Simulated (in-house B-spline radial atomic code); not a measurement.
## Run report: I⁵¹⁺, RPA and GW calculation

I⁵¹⁺, configuration 1s2. Computed at this level: RPA, second-order and SOSEX correlation energies and G0W0 (contour deformation) on a non-relativistic mean field, all electrons, B-spline basis (in-house B-spline radial atomic code).

## The input
```
Z = 53
electrons = 2.0
configuration = 1s2
hamiltonian = nr
method = hse06
lmax = 9
spin_polarised = False
box_radius = 2.07
intervals = 45
ion_configuration = 1s1
```

Hardware: 1 CPU thread, shared host.

Launched within a batch (the task file carries these settings):
```bash
python <driver script> task.json out
```

The program writes its results to a structured record and prints no log; tables and figures of this report are taken from that record.

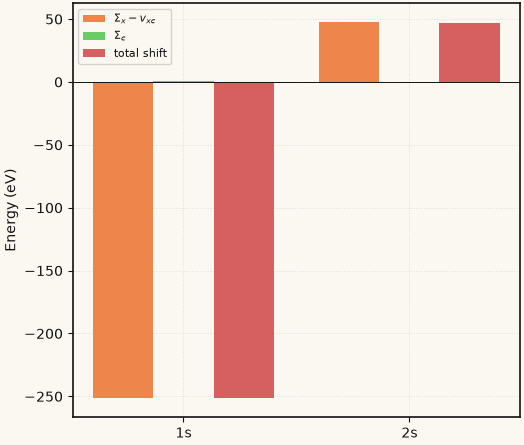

Figure 1. Parts of the G₀W₀ correction to each level for I⁵¹⁺ (1s²). All-electron spherical atom, non-relativistic, HSE06 start, no spin-orbit coupling, Breit or QED terms; computed with a B-spline radial code. The quasi-particle equation is solved at full frequency; levels of low quasi-particle weight Z are left out. Σ columns are in eV, and Σc holds an estimate for the angular momenta beyond the basis. G₀W₀ moves the highest occupied level, 1s, from −37070.0 to −37321.2 eV (renormalisation factor Z = 1.00). The empty level 2s goes from −9034.8 to −8987.6 eV.

| Level | Mean field (eV) | Σx − vxc (eV) | Σc (eV) | Z | G₀W₀ (eV) |
| --- | --- | --- | --- | --- | --- |
| 1s | −37070.0 | −251.6 | 0.5 | 1.00 | −37321.2 |
| 2s | −9034.8 | 47.5 | −0.3 | 1.00 | −8987.6 |

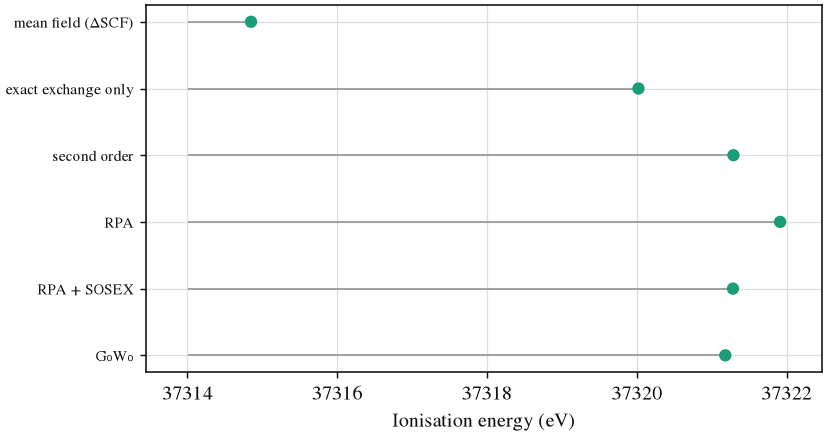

Figure 2. The ionisation energy of I⁵¹⁺ (1s² → 1s) across levels of theory. Differences of total energies, each species on its own start, beside the G₀W₀ level. The values run from 37314.85 eV (mean field (ΔSCF)) to 37321.91 eV (RPA). The tabulated theoretical value is 38717.00 eV, off the plot; all methods lie below it by about 1400 eV, far more than they differ, so the miss comes from what they share: relativity is left out.

```
             Method  Ionisation energy (eV)
  mean field (ΔSCF)                37314.85
exact exchange only                37320.02
       second order                37321.29
                RPA                37321.91
        RPA + SOSEX                37321.28
               G₀W₀                37321.18
```

## Results in brief

```tsv
quantity	value
outcome	converged
mean-field total energy	−2775.55898 hartree
total energy with exact exchange alone	−2775.98510 hartree
exact exchange energy	−32.89338 hartree
RPA correlation, extrapolated in the angular momentum of the empty orbitals	−0.09271 hartree
RPA correlation, as summed	−0.09261 hartree
direct second-order term	−0.09316 hartree
second-order exchange term	0.04658 hartree
SOSEX term	0.04636 hartree
wall time	0.6 s
```

## Notes

Relativity is left out, which matters for an atom this heavy. Caveats: relativity is absent.
